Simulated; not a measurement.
# How the atoms sit in SrVO₃

SrVO₃ in the cubic space group Pm3̄m, with a = 3.832 Å. Cell and atoms were relaxed with r²SCAN with rVV10 dispersion.

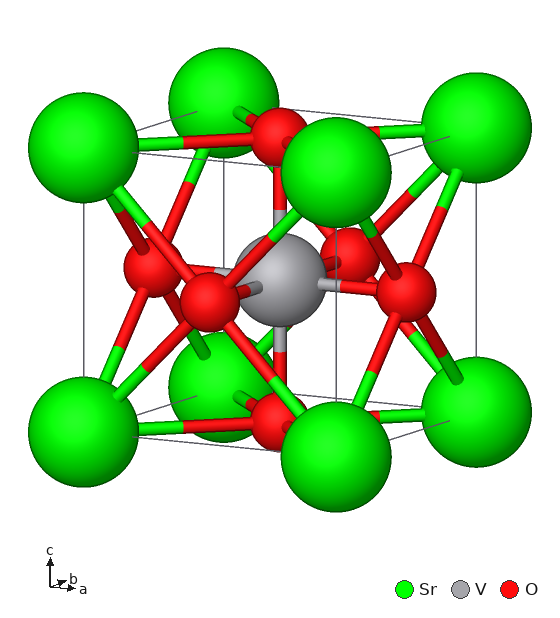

The picture shows more atoms than one cell owns: a corner is shared by eight cells, an edge by four and a face by two. That gives:

| element | place | drawn | share of each | atoms |
| --- | --- | --- | --- | --- |
| Sr | at a corner | 8 | 1/8 | 1 |
| V | inside | 1 | 1 | 1 |
| O | on a face | 6 | 1/2 | 3 |

So the cell holds 1 Sr, 1 V and 3 O, which is one formula unit of SrVO₃.

Its volume is 56.27 Å³ and the atoms in it weigh 186.56 u, so the density is 186.56 × 1.6605 / 56.27 = 5.51 g/cm³.

The run (cell relaxation, r2SCAN+rVV10, spin-polarised, SrVO3, 5 atoms, k-mesh 7×7×7, cutoff 500 eV) took 12 s on 4 threads of AMD EPYC 9R14 (Zen 4), shared host.
